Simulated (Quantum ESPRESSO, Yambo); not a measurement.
# PbO (Massicot): Bethe-Salpeter spectra with Yambo, part 2 of 3

Aim: the absorption spectrum of PbO (Massicot) with electron-hole interaction, and what each part of the kernel does.

Quantum ESPRESSO 7.5 and Yambo 5.3.0; PBEsol and many-body steps on it, plane waves. Known limits of the many-body steps: not at the basis limit; no spin-orbit coupling; coarse k mesh; bindings not settled in the k mesh.

So far. Step 4 (Screening and self-energy, 2×2×4 mesh, 282 bands …): The gap on the mesh goes from 2.36 eV to 2.93 eV, a correction of +0.57 eV. Step 5 (Excitons): The lowest state lies at 2.977 eV, 0.395 eV under the direct gap.

## 6. Triplet (no exchange term)

Level of this step: Bethe-Salpeter equation on PBEsol with a scissors shift, plane waves, norm-conserving pseudopotentials (Yambo).

File bse4.in:

```
optics
bss
bse
em1s
dipoles
rim_cut
RandQpts= 1000000
RandGvec= 1 RL
Chimod= "HARTREE"
BSKmod= "SEX"
BSEmod= "resonant"
BSSmod= "d"
BSENGexx= 1 RL
BSENGBlk= 6 Ry
% BSEQptR
 1 | 1 |
%
% BSEBands
 45 | 64 |
%
% BEnRange
 0 | 7 | eV
%
% BDmRange
 0.1 | 0.1 | eV
%
BEnSteps= 141
% BLongDir
 1 | 0 | 0 |
%
% BndsRnXs
 1 | 161 |
%
NGsBlkXs= 6 Ry
% LongDrXs
 1 | 1 | 1 |
%
% KfnQP_E
 0.587 | 1.0 | 1.0 |
%
WRbsWF
```

Command:

```console
OMP_NUM_THREADS=2 mpirun -n 2 yambo -F bse4.in -J bse4,bse3_W -C bse4 > bse4.log
```

Output:

```text
 Yambo, version 5.3.0

 [02] CORE Variables Setup
 =========================

  [... cell, symmetries and grids as in the set-up ...]

  [02.05] Energies & Occupations
  ==============================

  [X] === General ===
  [X] Electronic Temperature                        :  0.000000  0.000000 [eV K]
  [X] Bosonic    Temperature                        :  0.000000  0.000000 [eV K]
  [X] Finite Temperature mode                       : no
  [X] El. density                                   :  0.72832E+24 [cm-3]
  [X] Fermi Level                                   :  10.12344 [eV]

  [X] === Gaps and Widths ===
  [X] Conduction Band Min                           :  2.359628 [eV]
  [X] Valence Band Max                              :  0.000000 [eV]
  [X] Filled Bands                                  :   56
  [X] Empty Bands                                   :   57  282
  [X] Direct Gap                                    :  2.785364 [eV]
  [X] Direct Gap localized at k                     :  11
  [X] Indirect Gap                                  :  2.359628 [eV]
  [X] Indirect Gap between kpts                     :   7  11
  [X] Last valence band width                       :  0.774453 [eV]
  [X] 1st conduction band width                     :  1.772513 [eV]

 [03] Transferred momenta grid and indexing
 ==========================================

 IBZ Q-points                                      :  12
 BZ  Q-points                                      :  16

 K/Q-points units:
 rlu = crystal or reduced units; cc = cartesian coordinates; iku = interal k-units

 Q [ 1]         [rlu]:  0.000000  0.000000  0.000000
 Q [ 2]         [rlu]:  0.000000  0.000000  0.250000
 Q [ 3]         [rlu]:  0.000000  0.000000 -0.500000
[...]
[K+QP] === Gaps and Widths ===
  [K+QP] Conduction Band Min                        :  2.946628 [eV]
  [K+QP] Valence Band Max                           :  0.000000 [eV]
  [K+QP] Filled Bands                               :   56
  [K+QP] Empty Bands                                :   57  282
  [K+QP] Direct Gap                                 :  3.372364 [eV]
  [K+QP] Direct Gap localized at k                  :  11
  [K+QP] Indirect Gap                               :  2.946628 [eV]
  [K+QP] Indirect Gap between kpts                  :   7  11
  [K+QP] Last valence band width                    :  0.774453 [eV]
  [K+QP] 1st conduction band width                  :  1.772513 [eV]

  [coarse-grid] Minimum Bare Gap        [ev]:  2.359628
  [coarse-grid] Minimum Gap Correction  [ev]:  0.587000

  Eqp @ K [ 1]
  -138.1214 -138.1213 -138.1213 -138.1213  -79.7832  -79.7832  -79.7824  -79.7822
  -79.77831 -79.77782 -79.77749 -79.77704 -79.72738 -79.72693 -79.72672 -79.72656
  -17.59047 -17.47846 -17.37266 -17.27017 -15.42533 -15.36792 -15.36535 -15.35816
[...]
Eqp @ K [ 2]
[...]
Eqp @ K [ 3]
[...]
Eqp @ K [ 8]
[...]
Eqp @ K [ 9]
[...]
[... 41 further rows ...]
   22.53984  22.53984  22.53984  22.53984  23.57947  23.57947  23.57947  23.57947
   25.15934  25.15934  25.15934  25.15934  25.82655  25.82655  25.82656  25.82656

 [06] Dipoles
 ============

  [06.01] Setup: observables and procedures
  =========================================

  [WARNING] [r,Vnl^pseudo] included in position and velocity dipoles.

  [WARNING] In case H contains other non local terms, these are neglected

 [07] Static Dielectric Matrix
 =============================

    [08.01.05.02] Main kernel loop
    ==============================

    [08.01.05.03] Wave-Function Phases
    ==================================

    [BSE] WF phases found       :  70.83333 [o/o]

   [08.01.06] BSE solver(s) @q1
   ============================

   [08.01.07] Diago Solver @q1
   ===========================

 [11] Game Over & Game summary
```

The lowest triplet lies at 2.903 eV; without spin-orbit coupling triplets are dark, so no spectrum is read.

## 7. Field along z

File bse5.in:

```
optics
bss
bse
em1s
dipoles
rim_cut
RandQpts= 1000000
RandGvec= 1 RL
Chimod= "HARTREE"
BSKmod= "SEX"
BSEmod= "resonant"
BSSmod= "h"
BSENGexx= 30 Ry
BSENGBlk= 6 Ry
% BSEQptR
 1 | 1 |
%
% BSEBands
 45 | 64 |
%
% BEnRange
 0 | 8 | eV
%
% BDmRange
 0.1 | 0.1 | eV
%
BEnSteps= 161
% BLongDir
 0 | 0 | 1 |
%
% BndsRnXs
 1 | 161 |
%
NGsBlkXs= 6 Ry
% LongDrXs
 1 | 1 | 1 |
%
% KfnQP_E
 0.587 | 1.0 | 1.0 |
%
BSHayTrs= -0.02
```

Command:

```console
OMP_NUM_THREADS=2 mpirun -n 2 yambo -F bse5.in -J bse5,bse3_W -C bse5 > bse5.log
```

Output:

```text
 Yambo, version 5.3.0

 [02] CORE Variables Setup
 =========================

  [... cell, symmetries and grids as in the set-up ...]

  [02.05] Energies & Occupations
  ==============================

  [X] === General ===
  [X] Electronic Temperature                        :  0.000000  0.000000 [eV K]
  [X] Bosonic    Temperature                        :  0.000000  0.000000 [eV K]
  [X] Finite Temperature mode                       : no
  [X] El. density                                   :  0.72832E+24 [cm-3]
  [X] Fermi Level                                   :  10.12344 [eV]

  [X] === Gaps and Widths ===
  [X] Conduction Band Min                           :  2.359628 [eV]
  [X] Valence Band Max                              :  0.000000 [eV]
  [X] Filled Bands                                  :   56
  [X] Empty Bands                                   :   57  282
  [X] Direct Gap                                    :  2.785364 [eV]
  [X] Direct Gap localized at k                     :  11
  [X] Indirect Gap                                  :  2.359628 [eV]
  [X] Indirect Gap between kpts                     :   7  11
  [X] Last valence band width                       :  0.774453 [eV]
  [X] 1st conduction band width                     :  1.772513 [eV]

 [03] Transferred momenta grid and indexing
 ==========================================

 IBZ Q-points                                      :  12
 BZ  Q-points                                      :  16

 K/Q-points units:
 rlu = crystal or reduced units; cc = cartesian coordinates; iku = interal k-units

 Q [ 1]         [rlu]:  0.000000  0.000000  0.000000
 Q [ 2]         [rlu]:  0.000000  0.000000  0.250000
 Q [ 3]         [rlu]:  0.000000  0.000000 -0.500000
[...]
[K+QP] Last valence band width                    :  0.774453 [eV]
  [K+QP] 1st conduction band width                  :  1.772513 [eV]

  [coarse-grid] Minimum Bare Gap        [ev]:  2.359628
  [coarse-grid] Minimum Gap Correction  [ev]:  0.587000

  Eqp @ K [ 1]
  -138.1214 -138.1213 -138.1213 -138.1213  -79.7832  -79.7832  -79.7824  -79.7822
  -79.77831 -79.77782 -79.77749 -79.77704 -79.72738 -79.72693 -79.72672 -79.72656
  -17.59047 -17.47846 -17.37266 -17.27017 -15.42533 -15.36792 -15.36535 -15.35816
[...]
Eqp @ K [ 2]
[...]
Eqp @ K [ 3]
[...]
Eqp @ K [ 8]
[...]
Eqp @ K [ 9]
[...]
[... 41 further rows ...]
   22.53984  22.53984  22.53984  22.53984  23.57947  23.57947  23.57947  23.57947
   25.15934  25.15934  25.15934  25.15934  25.82655  25.82655  25.82656  25.82656

 [06] Dipoles
 ============

  [06.01] Setup: observables and procedures
  =========================================

  [WARNING] [r,Vnl^pseudo] included in position and velocity dipoles.

  [WARNING] In case H contains other non local terms, these are neglected

 [07] Static Dielectric Matrix
 =============================

    [08.01.05.02] Main kernel loop
    ==============================

    [08.01.05.03] Wave-Function Phases
    ==================================

    [BSE] WF phases found       :  70.83333 [o/o]

   [08.01.06] BSE solver(s) @q1
   ============================

   [08.01.07] Haydock Solver in the optics basis @q1 using the hermitian scheme
   ============================================================================

   Accuracy (requested)      : -0.020000 [o/o]

   [WARNING] [EPS_extend] Possible inaccuracy in the EPS prolungation

   [WARNING] [EPS_extend] Possible inaccuracy in the EPS prolungation

   [WARNING] [EPS_extend] Possible inaccuracy in the EPS prolungation

[...]
[WARNING] [EPS_extend] Possible inaccuracy in the EPS prolungation

   [WARNING] [EPS_extend] Possible inaccuracy in the EPS prolungation
   Iterations                :   85

 [11] Game Over & Game summary
```

This step gave:

* transitions in the window: 1536
* direct gap of the transition levels: 3.372 eV

The ε₂ has structure finer than the step of the table below, so its rows give means over 0.5 eV, whole bins alone (the curve runs from 0 to 8 eV). Peaks (eV: height): BSE 3.00: 19.2, 3.75: 11.8, 4.10: 14.8, 4.35: 14.0, 5.05: 13.6; no electron-hole interaction 3.40: 12.3, 4.15: 8.31, 4.45: 12.1, 4.75: 13.4, 5.75: 13.4, 6.55: 6.32.

Field along z; broadening 0.1 eV; transition window only. Limits: finite bands, cutoff and mesh; no spin-orbit coupling; coarse k mesh; exciton not shown settled in the k mesh. ε₂ against photon energy; means over each step:

```
photon energy (eV)     BSE  no electron-hole interaction
               0.5  0.0882                        0.0611
               1.0   0.125                        0.0810
               1.5   0.195                         0.114
               2.0   0.373                         0.179
               2.5    1.33                         0.351
               3.0    11.0                          1.65
               3.5    5.90                          8.52
               4.0    11.2                          4.90
               4.5    9.60                          9.69
               5.0    9.52                          7.99
               5.5    6.27                          10.4
               6.0    4.72                          7.00
               6.5    4.74                          5.48
               7.0    2.91                          5.79
               7.5    1.83                          3.79
```

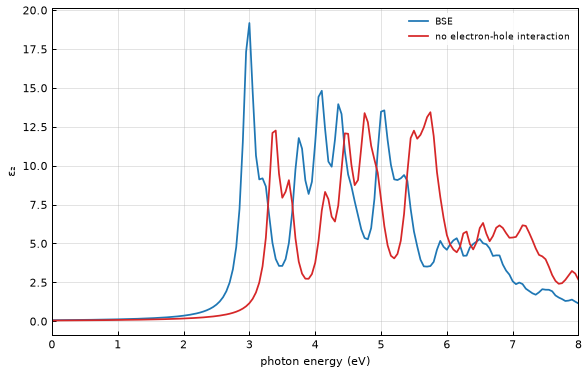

ε₂ against photon energy.

## 8. Beyond Tamm-Dancoff

File bse6.in:

```
optics
bss
bse
em1s
dipoles
rim_cut
RandQpts= 1000000
RandGvec= 1 RL
Chimod= "HARTREE"
BSKmod= "SEX"
BSEmod= "coupling"
BSSmod= "d"
BSENGexx= 30 Ry
BSENGBlk= 6 Ry
% BSEQptR
 1 | 1 |
%
% BSEBands
 45 | 64 |
%
% BEnRange
 0 | 7 | eV
%
% BDmRange
 0.1 | 0.1 | eV
%
BEnSteps= 141
% BLongDir
 1 | 0 | 0 |
%
% BndsRnXs
 1 | 161 |
%
NGsBlkXs= 6 Ry
% LongDrXs
 1 | 1 | 1 |
%
% KfnQP_E
 0.587 | 1.0 | 1.0 |
%
WRbsWF
```

Command:

```console
OMP_NUM_THREADS=2 mpirun -n 2 yambo -F bse6.in -J bse6,bse3_W -C bse6 > bse6.log
```

Output:

```text
 Yambo, version 5.3.0

 [02] CORE Variables Setup
 =========================

  [... cell, symmetries and grids as in the set-up ...]

  [02.05] Energies & Occupations
  ==============================

  [X] === General ===
  [X] Electronic Temperature                        :  0.000000  0.000000 [eV K]
  [X] Bosonic    Temperature                        :  0.000000  0.000000 [eV K]
  [X] Finite Temperature mode                       : no
  [X] El. density                                   :  0.72832E+24 [cm-3]
[...]
=========================================

  [WARNING] [r,Vnl^pseudo] included in position and velocity dipoles.

  [WARNING] In case H contains other non local terms, these are neglected

 [07] Static Dielectric Matrix
 =============================

    [08.01.05.02] Main kernel loop
    ==============================

    [08.01.05.03] Wave-Function Phases
    ==================================

    [BSE] WF phases found       :  70.83333 [o/o]

   [08.01.06] BSE solver(s) @q1
   ============================

   [08.01.07] Diago Solver @q1
   ===========================

   [WARNING] Parallel non-herm diag not yet implemented. Switching to LK

 [11] Game Over & Game summary
```

This step gave:

* transitions in the window: 1536
* direct gap of the transition levels: 3.372 eV
* lowest state: 2.973 eV
* first strong exciton (over a fiftieth of the strongest listed): 2.973 eV
* binding of the lowest state below the direct gap: 0.3995 eV
* Coulomb term of one mesh cell: 0.4620 eV

The binding is 0.86 times the screened Coulomb term of one mesh cell (0.46 eV), so it is not shown settled.

The lowest state lies at 2.973 eV, 0.399 eV under the direct gap.

The ε₂ has structure finer than the step of the table below, so its rows give means over 0.5 eV, whole bins alone (the curve runs from 0 to 7 eV). Peaks (eV: height): BSE 3.25: 13.1, 3.75: 20.2, 5.35: 8.11; no electron-hole interaction 3.60: 9.83, 4.25: 10.8, 5.30: 9.00, 6.10: 15.3, 6.50: 8.52.

Field along x; broadening 0.1 eV; transition window only. Limits: finite bands, cutoff and mesh; no spin-orbit coupling; coarse k mesh; exciton not shown settled in the k mesh. The ε₂ by photon energy; means over each step:

```
photon energy (eV)     BSE  no electron-hole interaction
               0.5  0.0305                        0.0189
               1.0  0.0689                        0.0411
               1.5   0.130                        0.0717
               2.0   0.262                         0.123
               2.5   0.802                         0.236
               3.0    7.05                         0.818
               3.5    10.1                          5.84
               4.0    10.3                          5.60
               4.5    5.08                          8.48
               5.0    5.55                          6.97
               5.5    6.84                          8.25
               6.0    4.42                          10.3
               6.5    4.95                          7.10
```

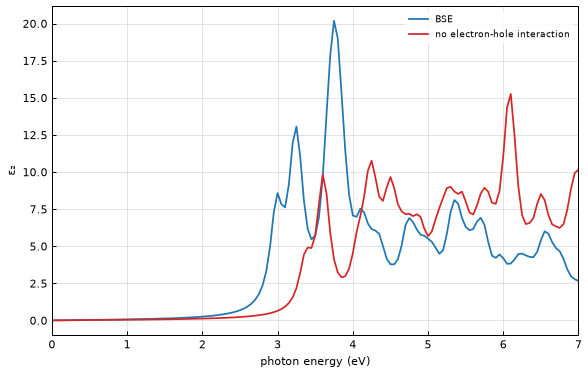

ε₂, plotted against photon energy.

## 9. Finite momentum (q 2)

File bse7.in:

```
optics
bss
bse
em1s
dipoles
rim_cut
RandQpts= 1000000
RandGvec= 1 RL
Chimod= "HARTREE"
BSKmod= "SEX"
BSEmod= "resonant"
BSSmod= "d"
BSENGexx= 30 Ry
BSENGBlk= 6 Ry
% BSEQptR
 2 | 2 |
%
% BSEBands
 49 | 60 |
%
% BEnRange
 0 | 6 | eV
%
% BDmRange
 0.1 | 0.1 | eV
%
BEnSteps= 121
% BLongDir
 1 | 0 | 0 |
%
% BndsRnXs
 1 | 161 |
%
NGsBlkXs= 6 Ry
% LongDrXs
 1 | 1 | 1 |
%
% KfnQP_E
 0.587 | 1.0 | 1.0 |
%
WRbsWF
```

Command:

```console
OMP_NUM_THREADS=2 mpirun -n 2 yambo -F bse7.in -J bse7,bse3_W -C bse7 > bse7.log
```

Output:

```text
 Yambo, version 5.3.0

 [02] CORE Variables Setup
 =========================

  [... cell, symmetries and grids as in the set-up ...]

  [02.05] Energies & Occupations
  ==============================

  [X] === General ===
  [X] Electronic Temperature                        :  0.000000  0.000000 [eV K]
  [X] Bosonic    Temperature                        :  0.000000  0.000000 [eV K]
  [X] Finite Temperature mode                       : no
  [X] El. density                                   :  0.72832E+24 [cm-3]
[...]
[06] Dipoles
 ============

  [06.01] Setup: observables and procedures
  =========================================

  [WARNING] [r,Vnl^pseudo] included in position and velocity dipoles.

  [WARNING] In case H contains other non local terms, these are neglected

 [07] Static Dielectric Matrix
 =============================

    [08.01.05.02] Main kernel loop
    ==============================

    [08.01.05.03] Wave-Function Phases
    ==================================

    [BSE] WF phases found       :  70.83333 [o/o]

   [08.01.06] BSE solver(s) @q2
   ============================

   [08.01.07] Diago Solver @q2
   ===========================

 [11] Game Over & Game summary
```

This step gave:

```yaml
transitions_in_the_window: 512
lowest_state: 3.043 eV
first_strong_exciton_over_a_fiftieth_of_the_strongest_listed: 3.050 eV
```

The lowest state lies at 3.043 eV.

The ε₂ has structure finer than the step of the table below, so its rows give means over 0.5 eV, whole bins alone (the curve runs from 0 to 6 eV). Peaks (eV: height): BSE 3.10: 12.3, 4.05: 5.60, 4.50: 6.81, 5.00: 5.16; no electron-hole interaction 3.50: 12.5, 4.35: 8.95, 4.85: 11.0, 5.90: 5.83.

Longitudinal response along q; broadening 0.1 eV; transition window only; momentum transfer q number 2. Limits: finite bands, cutoff and mesh; no spin-orbit coupling; coarse k mesh; exciton not shown settled in the k mesh. ε₂ against photon energy; means over each step:

```
photon energy (eV)     BSE  no electron-hole interaction
               0.5  0.0436                        0.0372
               1.0  0.0612                        0.0499
               1.5  0.0945                        0.0714
               2.0   0.174                         0.113
               2.5   0.518                         0.221
               3.0    6.04                         0.831
               3.5    2.49                          6.47
               4.0    4.82                          3.01
               4.5    5.84                          6.57
               5.0    4.38                          6.65
               5.5    3.64                          5.02
```

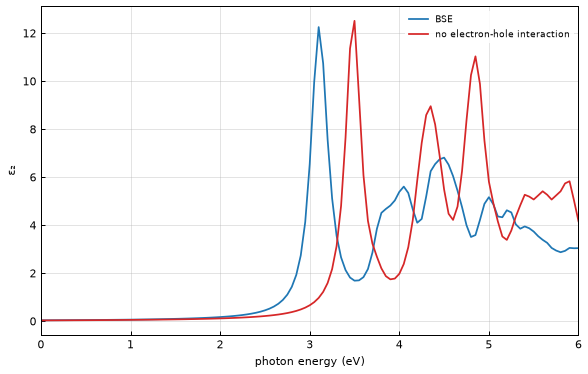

ε₂ against photon energy.

## 10. Finite momentum (q 3)

bse8.in, as its differences from bse7.in of step 9:

```diff
@@ -15,3 +15,3 @@
 % BSEQptR
- 2 | 2 |
+ 3 | 3 |
 %
```

Command:

```console
OMP_NUM_THREADS=2 mpirun -n 2 yambo -F bse8.in -J bse8,bse3_W -C bse8 > bse8.log
```

Output:

```text
 Yambo, version 5.3.0

 [02] CORE Variables Setup
 =========================

  [... cell, symmetries and grids as in the set-up ...]

  [02.05] Energies & Occupations
  ==============================

  [X] === General ===
  [X] Electronic Temperature                        :  0.000000  0.000000 [eV K]
  [X] Bosonic    Temperature                        :  0.000000  0.000000 [eV K]
  [X] Finite Temperature mode                       : no
  [X] El. density                                   :  0.72832E+24 [cm-3]
[...]
[06] Dipoles
 ============

  [06.01] Setup: observables and procedures
  =========================================

  [WARNING] [r,Vnl^pseudo] included in position and velocity dipoles.

  [WARNING] In case H contains other non local terms, these are neglected

 [07] Static Dielectric Matrix
 =============================

    [08.01.05.02] Main kernel loop
    ==============================

    [08.01.05.03] Wave-Function Phases
    ==================================

    [BSE] WF phases found       :  70.83333 [o/o]

   [08.01.06] BSE solver(s) @q3
   ============================

   [08.01.07] Diago Solver @q3
   ===========================

 [11] Game Over & Game summary
```

Numbers from this step:

```
transitions in the window                                      : 512
lowest state                                                   : 2.979 eV
first strong exciton (over a fiftieth of the strongest listed) : 2.979 eV
```

The lowest state lies at 2.979 eV.

The ε₂ has structure finer than the step of the table below, so its rows give means over 0.5 eV, whole bins alone (the curve runs from 0 to 6 eV). Peaks (eV: height): BSE 3.15: 1.73, 3.90: 1.50, 4.60: 1.43, 5.40: 2.41; no electron-hole interaction 3.60: 1.69, 4.30: 2.48, 4.90: 2.90, 5.50: 4.66.

Longitudinal response along q; broadening 0.1 eV; transition window only; momentum transfer q number 3. Limits: finite bands, cutoff and mesh; no spin-orbit coupling; coarse k mesh; exciton not shown settled in the k mesh. The ε₂ by photon energy; means over each step:

```
photon energy (eV)     BSE  no electron-hole interaction
               0.5  0.0115                        0.0111
               1.0  0.0155                        0.0144
               1.5  0.0226                        0.0196
               2.0  0.0381                        0.0287
               2.5  0.0965                        0.0483
               3.0   0.934                         0.127
               3.5   0.833                         0.988
               4.0    1.11                          1.04
               4.5    1.09                          2.02
               5.0    1.40                          2.23
               5.5    1.82                          3.66
```

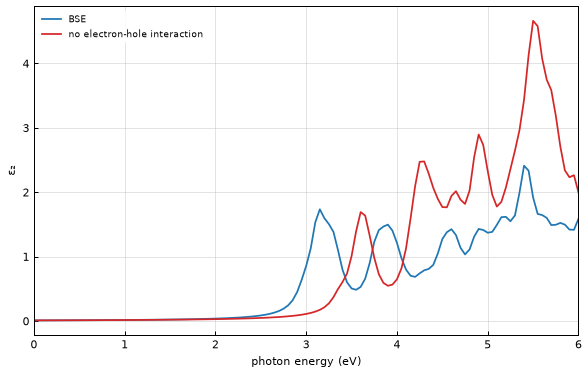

ε₂, plotted against photon energy.

(Continued in part 3 of 3.)

[Paths, hosts, dates, memory and timing lines, banners, echoed tables and standing remarks are left out of the program output.]

[Logs are printed without paths, hosts, clocks, repeated set-up lines and the standing remarks that a program may print on its own settings, such as how far it seeks lower states.]

[Runs of the session that timed out or met a known fault of the program may be left out.]

[Hosts, paths, dates, database ids (printed as entryN), source tags and the programs' standing remarks are cut or masked in the printed files.]
